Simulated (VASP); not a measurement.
# A VASP study of BiAs (PBEsol): structure first, properties next, part 2 of 4

Aim: relax BiAs, then compute properties on the relaxed cell. The cell is invented: it takes the structure of COD entry 1527138, ScAs (space group 225 there), with some of its atoms replaced by other elements, volume scaled by an estimate. It may not be a known or stable phase. The atoms of the start are displaced at random from the sites of a Fm-3m cell.

VASP 6.6.1, plane waves and PAW; the level of theory is named at each step.

So far, gap on the k-mesh (eV): step 2 (rough relaxation of the start cell) 0.416.

### Step 3. Full relaxation (PBEsol)

Level of this step: PBEsol; plane waves and PAW (Bi_d, As); invented cell (VASP).

Properties are meant for the cell that this level of theory prefers, so cell and atoms are relaxed first (ISIF = 3) until forces and stress are small; EDIFFG sets the threshold.

Contents of INCAR:

```
SYSTEM = BiAs
PREC = Accurate
ENCUT = 400
EDIFF = 1E-06
NELM = 100
ISMEAR = 0
SIGMA = 0.05
LREAL = .FALSE.
ALGO = Normal
GGA = PS
NBANDS = 16
LORBIT = 11
LWAVE = .FALSE.
LCHARG = .FALSE.
IBRION = 2
NSW = 60
ISIF = 3
EDIFFG = -0.01
```

Contents of POSCAR:

```
BiAs
1.0
    3.6355318200     -2.0986806200      0.0000000000
    3.6355318200      2.0986806200      0.0000000000
   -2.3727330700      0.0000000000      3.5690279300
Bi As
1 1
Direct
    0.0222189710      0.0222189710      0.0512092180
    0.4819891570      0.4819891570      0.4529087820
```

Contents of KPOINTS:

```
Automatic mesh
0
Gamma
6 6 6
0 0 0
```

PAW data sets: Bi_d and As (PBE family, release 64).

The cell reached was symmetrised within 0.01 Å before this step, which raises the operations from 1 to 2, which the run then keeps.

On the command line:

```
$ mpirun -np 1 vasp_std
```

The log of the run:

```text
[banner, memory and clock lines left out]
running    1 mpi-ranks, on    1 nodes
 distrk:  each k-point on    1 cores,    1 groups
 distr:  one band on    1 cores,    1 groups

 POSCAR found type information on POSCAR BiAs
 POSCAR found :  2 types and       2 ions
 [... a notice as in an earlier step ...]

 LDA part: xc-table for (Slater+PW92), standard interpolation
 POSCAR, INCAR and KPOINTS ok, starting setup
 FFT: planning ... GRIDC
 FFT: planning ... GRID_SOFT
 FFT: planning ... GRID
 WAVECAR not read
 entering main loop
       N       E                     dE             d eps       ncg     rms          rms(c)
DAV:   1     0.130664469952E+03    0.13066E+03   -0.86816E+03  2184   0.115E+03
DAV:   2    -0.126640427379E+01   -0.13193E+03   -0.12965E+03  2432   0.308E+02
DAV:   3    -0.945997475266E+01   -0.81936E+01   -0.81719E+01  2752   0.812E+01
DAV:   4    -0.962699383203E+01   -0.16702E+00   -0.16700E+00  2712   0.133E+01
DAV:   5    -0.963378377219E+01   -0.67899E-02   -0.67899E-02  3232   0.227E+00    0.232E+00
DAV:   6    -0.947926262660E+01    0.15452E+00   -0.50353E-01  3328   0.430E+00    0.128E+00
DAV:   7    -0.947659520632E+01    0.26674E-02   -0.54103E-02  2536   0.115E+00    0.594E-01
DAV:   8    -0.947520938581E+01    0.13858E-02   -0.47447E-03  2936   0.559E-01    0.961E-02
DAV:   9    -0.947511318011E+01    0.96206E-04   -0.88645E-04  2880   0.206E-01    0.465E-02
DAV:  10    -0.947512004109E+01   -0.68610E-05   -0.95765E-05  2800   0.567E-02    0.252E-02
DAV:  11    -0.947511803661E+01    0.20045E-05   -0.18103E-05  3112   0.300E-02    0.668E-03
DAV:  12    -0.947511790109E+01    0.13553E-06   -0.17848E-06  2456   0.911E-03
   1 F= -.94751179E+01 E0= -.94748657E+01  d E =-.947512E+01
 curvature:   0.00 expect dE= 0.000E+00 dE for cont linesearch  0.000E+00
 trial: gam= 0.00000 g(F)=  0.572E-03 g(S)=  0.111E-02 ort = 0.000E+00 (trialstep = 0.100E+01)
 search vector abs. value=  0.169E-02
 bond charge predicted
       N       E                     dE             d eps       ncg     rms          rms(c)
DAV:   1    -0.948038019325E+01   -0.52622E-02   -0.25999E-01  2864   0.492E+00    0.347E-01
DAV:   2    -0.947742937753E+01    0.29508E-02   -0.11693E-02  3032   0.124E+00    0.184E-01
DAV:   3    -0.947625339475E+01    0.11760E-02   -0.40446E-03  3072   0.870E-01    0.398E-02
DAV:   4    -0.947624977444E+01    0.36203E-05   -0.38414E-04  2792   0.217E-01    0.166E-02
DAV:   5    -0.947624327683E+01    0.64976E-05   -0.22794E-05  3528   0.702E-02    0.389E-03
DAV:   6    -0.947624340209E+01   -0.12526E-06   -0.30623E-06  2248   0.160E-02
   2 F= -.94762434E+01 E0= -.94759849E+01  d E =-.112550E-02
[... from here on, the cycles between the ionic steps are left out ...]
   3 F= -.94763795E+01 E0= -.94761156E+01  d E =-.126163E-02
   4 F= -.94767693E+01 E0= -.94764809E+01  d E =-.389780E-03
   5 F= -.94768017E+01 E0= -.94765197E+01  d E =-.422209E-03
   6 F= -.94768019E+01 E0= -.94765207E+01  d E =-.422321E-03
   7 F= -.94768925E+01 E0= -.94766060E+01  d E =-.906928E-04
   8 F= -.94770145E+01 E0= -.94767095E+01  d E =-.212638E-03
   9 F= -.94770749E+01 E0= -.94767625E+01  d E =-.604444E-04
  10 F= -.94770955E+01 E0= -.94767713E+01  d E =-.810181E-04
  11 F= -.94770977E+01 E0= -.94767761E+01  d E =-.832374E-04
  12 F= -.94770924E+01 E0= -.94767756E+01  d E =-.779469E-04
  13 F= -.94771299E+01 E0= -.94767987E+01  d E =-.374390E-04
 ZBRENT: can't locate minimum, use default step
 trial-energy change:   -0.000037  1 .order   -0.000039   -0.000042   -0.000035
 step:   2.6822(harm=  3.7985)  dis= 0.00416  next Energy=    -9.477212 (dE=-0.120E-03)
 bond charge predicted
       N       E                     dE             d eps       ncg     rms          rms(c)
DAV:   1    -0.947752667370E+01   -0.39740E-03   -0.97425E-02  2840   0.220E+00    0.120E-01
DAV:   2    -0.947737415824E+01    0.15252E-03   -0.33930E-03  2920   0.533E-01    0.712E-02
DAV:   3    -0.947718460163E+01    0.18956E-03   -0.64664E-04  3344   0.357E-01    0.139E-02
DAV:   4    -0.947718796994E+01   -0.33683E-05   -0.70388E-05  2768   0.890E-02    0.761E-03
DAV:   5    -0.947718798088E+01   -0.10938E-07   -0.48686E-06  2792   0.289E-02
  14 F= -.94771880E+01 E0= -.94768102E+01  d E =-.955407E-04
 curvature:  -3.86 expect dE=-0.309E-04 dE for cont linesearch -0.601E-05
 trial: gam= 0.10531 g(F)=  0.270E-05 g(S)=  0.532E-05 ort = 0.151E-04 (trialstep = 0.107E+01)
 search vector abs. value=  0.128E-04
 reached required accuracy - stopping structural energy minimisation
```

The job ended after 3.1 min (1 MPI rank of Intel Xeon Platinum 8259CL at 2.50GHz (Skylake/Cascade Lake), shared host; peak memory 0.18 GiB).

Parts of OUTCAR (step 3):

```text
  LATTYP: Found a base centered monoclinic cell.
 ALAT       =     7.2710636400
 B/A-ratio  =     0.5772692205
 C/A-ratio  =     0.5894281758
 COS(beta)  =    -0.5536305479

 Subroutine GETGRP returns: Found  2 space group operations
 (whereof  2 operations were pure point group operations)

The static configuration has the point symmetry C_1h.

 Found     68 irreducible k-points:

   k-points           NKPTS =     68   k-points in BZ     NKDIM =     68   number of bands    NBANDS=     16

   dimension x,y,z NGX =    28 NGY =   28 NGZ =   28
   dimension x,y,z NGXF=    56 NGYF=   56 NGZF=   56

   ENCUT  =  400.0 eV  29.40 Ry    5.42 a.u.   6.85  6.85  6.99*2*pi/ulx,y,z

   NELECT =      20.0000    total number of electrons

 E-fermi :   6.0521

 k-point     1 :       0.0000    0.0000    0.0000
  band No.  band energies     occupation
    ...
      6      -7.7157      2.00000
      7      -0.3173      2.00000
      8       4.4022      2.00000
      9       4.5720      2.00000
     10       4.6273      2.00000
     11       8.9538      0.00000
     12       9.5712      0.00000
     13       9.5988      0.00000
     14      12.2896      0.00000
     15      12.3117      0.00000
    ...

 k-point     2 :       0.1667    0.0000    0.0000
  band No.  band energies     occupation
    ...
      6      -7.4015      2.00000
      7      -1.1991      2.00000
      8       4.4624      2.00000
      9       4.5851      2.00000
     10       4.8206      2.00000
     11       8.2884      0.00000
     12       8.7292      0.00000
     13       8.8599      0.00000
     14      11.5729      0.00000
     15      12.3135      0.00000
    ...

  Total        0.0140663     -0.0009704      0.0002879      0.0000000      0.0000000     -0.0032890
  in kB        0.4132813     -0.0285110      0.0084598      0.0000000      0.0000000     -0.0966350
  external PRESSURE =       0.1310767 kB  Pullay stress =       0.0000000 kB

  energy-cutoff  :      400.00
  volume of cell :       54.53
      direct lattice vectors                 reciprocal lattice vectors
     3.610819894 -2.094831033 -0.010463342     0.138736203 -0.238682735  0.090930913
     3.610819894  2.094831033 -0.010463342     0.138736203  0.238682735  0.090930913
    -2.367057233  0.000000000  3.611494954     0.000803902  0.000000000  0.277420541

 POSITION                                       TOTAL-FORCE (eV/Angst)
 -----------------------------------------------------------------------------------
      0.02278      0.00000      0.18185        -0.004060      0.000000     -0.003386
      2.42515      0.00000      1.62822         0.004060      0.000000      0.003386
 -----------------------------------------------------------------------------------
    total drift:                                0.001139      0.000000     -0.000015

  FREE ENERGIE OF THE ION-ELECTRON SYSTEM (eV)
  ---------------------------------------------------
  free  energy   TOTEN  =        -9.4771879809 eV

  energy  without entropy=       -9.4764325186  energy(sigma->0) =       -9.47681025

 total charge
# of ion       s       p       d       tot
------------------------------------------
    1        1.552   1.251   9.943  12.746
    2        1.285   1.409   0.027   2.721
--------------------------------------------------
tot          2.837   2.660   9.970  15.467

[... 1 part as in an earlier step ...]

[... 7 further parts left out ...]
```

CONTCAR:

```
BiAs
   1.00000000000000
     3.6108198944199992   -2.0948310334232390   -0.0104633416980823
     3.6108198944199992    2.0948310334232390   -0.0104633416980823
    -2.3670572326576211    0.0000000000000000    3.6114949540376613
  Bi              As
     1     1
Direct
     0.0196967184805380    0.0196967184805380    0.0504669934245826
     0.4845114095194639    0.4845114095194639    0.4536510065754158
```

The k-mesh is coarse for a metal. The run keeps the 2 symmetry operations of its start, so it cannot find a distortion of lower symmetry.

Relaxation path:

```
step  energy less that of the first step (eV)  largest force (eV/Å)  pressure (GPa)  volume (Å³)
   1                                   0.0000                0.0770            0.15        54.46
   2                                  -0.0011                0.0320           -0.12        54.66
   3                                  -0.0013                0.0333           -0.30        54.77
   4                                  -0.0017                0.0280            0.05        54.45
   5                                  -0.0017                0.0299            0.01        54.52
   6                                  -0.0017                0.0299            0.01        54.53
   7                                  -0.0018                0.0218            0.02        54.52
   8                                  -0.0019                0.0180            0.08        54.51
   9                                  -0.0020                0.0150            0.02        54.57
  10                                  -0.0020                0.0116           -0.08        54.65
  11                                  -0.0020                0.0130           -0.09        54.63
  12                                  -0.0020                0.0143           -0.06        54.60
  13                                  -0.0020                0.0114           -0.01        54.58
  14                                  -0.0021                0.0053            0.01        54.53
```

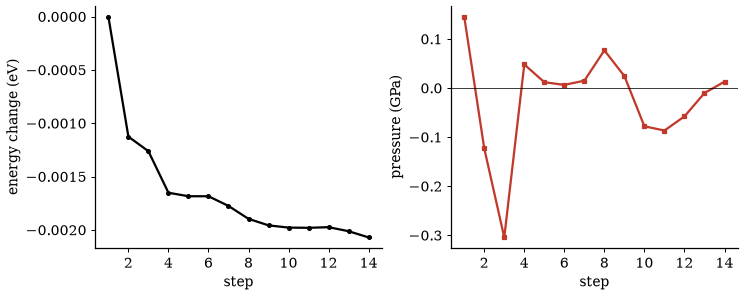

Energy and pressure along the relaxation.

```csv
cell as run,before,after,change
a (Å),4.198,4.174,-0.6 %
b (Å),4.198,4.174,-0.6 %
c (Å),4.286,4.318,+0.8 %
α (°),118.65,118.44,-0.2 %
β (°),118.65,118.44,-0.2 %
γ (°),59.99,60.24,+0.4 %
volume (Å³/atom),27.23,27.27,+0.1 %
```

The atoms that moved most (Å, as changes of fractional coordinates times the final cell):

| atom | dx | dy | dz | length |
| --- | --- | --- | --- | --- |
| Bi1 | -0.016 | 0.000 | -0.003 | 0.017 |
| As2 | 0.016 | 0.000 | 0.003 | 0.017 |

The relaxed structure:

```cif
data_structure
_symmetry_space_group_name_H-M 'P 1'
_symmetry_Int_Tables_number 1
_cell_length_a 4.1745
_cell_length_b 4.1745
_cell_length_c 4.3181
_cell_angle_alpha 118.441
_cell_angle_beta 118.441
_cell_angle_gamma 60.240
_cell_volume 54.53
loop_
_atom_site_label
_atom_site_type_symbol
_atom_site_fract_x
_atom_site_fract_y
_atom_site_fract_z
_atom_site_occupancy
Bi1 Bi 0.01970 0.01970 0.05047 1
As2 As 0.48451 0.48451 0.45365 1
```

This step gave:

| Property | Result |
| --- | --- |
| irreducible k-points | 68 |
| symmetry operations | 2 |
| free energy (TOTEN) | -9.477 eV |
| energy at zero smearing | -9.477 eV |
| Fermi energy | 6.052 eV |
| pressure | 0.01311 GPa |
| metallic | yes |
| SCF cycles over all ionic steps | 76 |

It ends with a largest force of 0.005 eV/Å and a pressure of 0.01 GPa.

### Step 4. Density, ELF and potential (PBEsol)

A single point on the relaxed cell gives a clean self-consistent state, with density, ELF and potential written out.

INCAR: that of step 3 with these lines changed.

```diff
@@ -13,6 +13,5 @@
 LWAVE = .FALSE.
-LCHARG = .FALSE.
-IBRION = 2
-NSW = 60
-ISIF = 3
-EDIFFG = -0.01
+LCHARG = .TRUE.
+ISIF = 2
+LELF = .TRUE.
+LVHAR = .TRUE.
```

Contents of POSCAR:

```
BiAs
1.0
    3.6108198944     -2.0948310334     -0.0104633417
    3.6108198944      2.0948310334     -0.0104633417
   -2.3670572327      0.0000000000      3.6114949540
Bi As
1 1
Direct
    0.0196967185      0.0196967185      0.0504669934
    0.4845114095      0.4845114095      0.4536510066
```

Contents of KPOINTS:

```
Automatic mesh
0
Gamma
6 6 5
0 0 0
```

On the command line:

```
$ mpirun -np 1 vasp_std
```

The log of the run:

```text
[... set-up lines as in an earlier step ...]
 entering main loop
       N       E                     dE             d eps       ncg     rms          rms(c)
DAV:   1     0.131467556088E+03    0.13147E+03   -0.87033E+03  1776   0.115E+03
DAV:   2    -0.103413054274E+01   -0.13250E+03   -0.12987E+03  1936   0.309E+02
DAV:   3    -0.945373769868E+01   -0.84196E+01   -0.83983E+01  2224   0.824E+01
DAV:   4    -0.962683594631E+01   -0.17310E+00   -0.17306E+00  2200   0.135E+01
DAV:   5    -0.963391489334E+01   -0.70789E-02   -0.70788E-02  2560   0.234E+00    0.231E+00
DAV:   6    -0.948082556457E+01    0.15309E+00   -0.50989E-01  2616   0.427E+00    0.128E+00
DAV:   7    -0.947864476965E+01    0.21808E-02   -0.51552E-02  2056   0.113E+00    0.603E-01
DAV:   8    -0.947724140977E+01    0.14034E-02   -0.46387E-03  2312   0.544E-01    0.916E-02
DAV:   9    -0.947713630457E+01    0.10511E-03   -0.93521E-04  2320   0.208E-01    0.462E-02
DAV:  10    -0.947714365922E+01   -0.73547E-05   -0.94477E-05  2232   0.551E-02    0.257E-02
DAV:  11    -0.947714181235E+01    0.18469E-05   -0.19675E-05  2384   0.312E-02    0.559E-03
DAV:  12    -0.947714175624E+01    0.56105E-07   -0.18105E-06  1888   0.827E-03
   1 F= -.94771418E+01 E0= -.94767492E+01  d E =-.785161E-03
```

Run time: 24 s. Hardware: 1 MPI rank; peak memory 0.17 GiB.

Parts of OUTCAR (step 4):

```text
  LATTYP: Found a base centered monoclinic cell.
 ALAT       =     7.2216701091
 B/A-ratio  =     0.5801514059
 C/A-ratio  =     0.5979343650
 COS(beta)  =    -0.5505942325

The static configuration has the point symmetry C_1h.

 Found     55 irreducible k-points:

   k-points           NKPTS =     55   k-points in BZ     NKDIM =     55   number of bands    NBANDS=     16

   ENCUT  =  400.0 eV  29.40 Ry    5.42 a.u.   6.81  6.81  7.04*2*pi/ulx,y,z

   NELECT =      20.0000    total number of electrons

 E-fermi :   6.1293

 k-point     1 :       0.0000    0.0000    0.0000
  band No.  band energies     occupation
    ...
      6      -7.7173      2.00000
      7      -0.3201      2.00000
      8       4.3996      2.00000
      9       4.5701      2.00000
     10       4.6241      2.00000
     11       8.9535      0.00000
     12       9.5706      0.00000
     13       9.5969      0.00000
     14      12.2893      0.00000
     15      12.3118      0.00000
    ...

 k-point     2 :       0.1667    0.0000    0.0000
  band No.  band energies     occupation
    ...
      6      -7.4031      2.00000
      7      -1.2016      2.00000
      8       4.4603      2.00000
      9       4.5823      2.00000
     10       4.8181      2.00000
     11       8.2872      0.00000
     12       8.7285      0.00000
     13       8.8590      0.00000
     14      11.5729      0.00000
     15      12.3128      0.00000
    ...

  Total        0.1039908     -0.0930916     -0.0057262      0.0000000      0.0000000      0.0178690
  in kB        3.0553382     -2.7351093     -0.1682418      0.0000000      0.0000000      0.5250066
  external PRESSURE =       0.0506624 kB  Pullay stress =       0.0000000 kB

 POSITION                                       TOTAL-FORCE (eV/Angst)
 -----------------------------------------------------------------------------------
      0.02278      0.00000      0.18185        -0.031617      0.000000     -0.022812
      2.42515      0.00000      1.62822         0.031617      0.000000      0.022812
 -----------------------------------------------------------------------------------
    total drift:                               -0.000013      0.000000     -0.000294

  FREE ENERGIE OF THE ION-ELECTRON SYSTEM (eV)
  ---------------------------------------------------
  free  energy   TOTEN  =        -9.4771417562 eV

  energy  without entropy=       -9.4763565951  energy(sigma->0) =       -9.47674918

 total charge
# of ion       s       p       d       tot
------------------------------------------
    1        1.552   1.252   9.943  12.746
    2        1.285   1.408   0.027   2.720
--------------------------------------------------
tot          2.837   2.660   9.970  15.466

[... 3 parts as in an earlier step ...]

[... 7 further parts left out ...]
```

This step gave:

```
SCF cycles           : 12
irreducible k-points : 55
Fermi energy         : 6.129 eV
pressure             : 0.005066 GPa
```

Valence electrons inside each PAW sphere by angular momentum. Sphere charges, by row:

```csv
atom,s (e),p (e),d (e),tot (e)
Bi1,1.552,1.252,9.943,12.75
As2,1.285,1.408,0.027,2.72
```

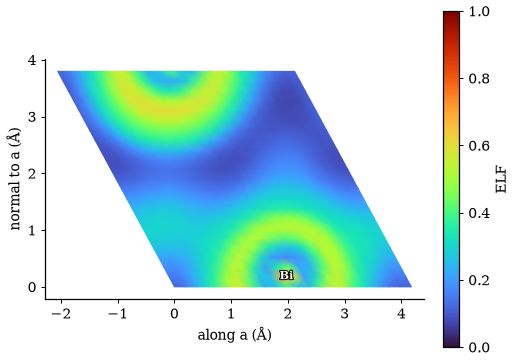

ELF in the ac plane of the cell as run, not the conventional one, at fractional y = 0.020, with atoms of Bi within 0.2 Å of it. It is the smooth field of the valence electrons, not physical close to the nuclei. The map starts off the cell's origin, so that atoms lie inside it.

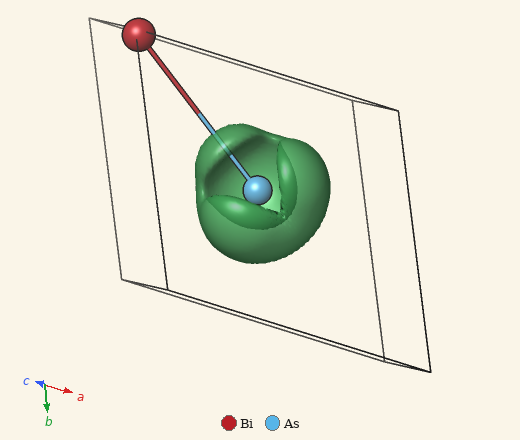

Surface of ELF = 0.8. Drawn on the cell as run, not the conventional one.

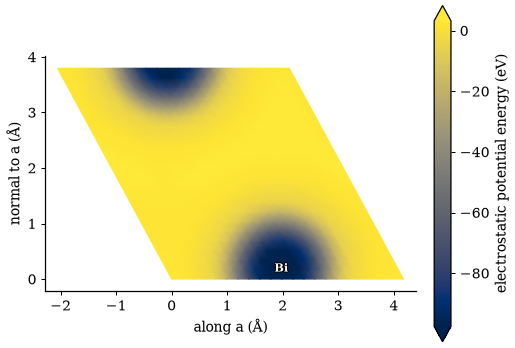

Electrostatic potential energy in the ac plane of the cell as run, not the conventional one, at fractional y = 0.020, with atoms of Bi within 0.2 Å of it. With pseudopotentials it is smooth inside the atoms' cores, unlike the true potential. The map starts off the cell's origin, so that atoms lie inside it.

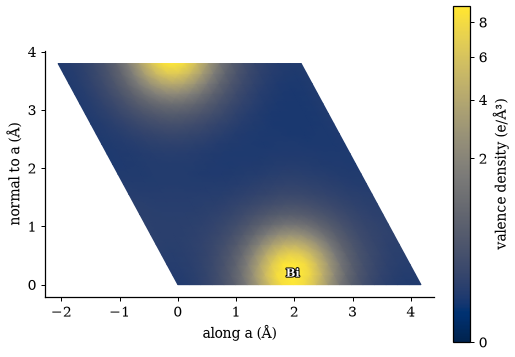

Valence density in the ac plane of the cell as run, not the conventional one, at fractional y = 0.020, with atoms of Bi within 0.2 Å of it. It is the smooth field of the valence electrons, not physical close to the nuclei. The map starts off the cell's origin, so that atoms lie inside it. The colour scale is stretched toward low values.

In this run the pressure is 0.01 GPa, with stress components up to 0.31 GPa and forces up to 0.039 eV/Å, so either the cell is not fully relaxed at these settings or the loop stopped before the stress settled.

(Part 2 of 4 ends here.)

[Lines on the potential files, build, host, timing and source positions are cut from VASP's logs without a mark.]

[Logs are printed without paths, hosts, clocks, repeated set-up lines and the standing remarks that a program may print on its own settings, such as how far it seeks lower states.]

[Hosts, paths, dates, database ids (printed as entryN), source tags and the programs' standing remarks are cut or masked in the printed files.]

[A measured line is paired with the nearest computed mode of its activity, which favours agreement.]

[In band tables of VASP the shares of atoms and orbitals are scaled to a sum of 1 inside the atoms' spheres.]
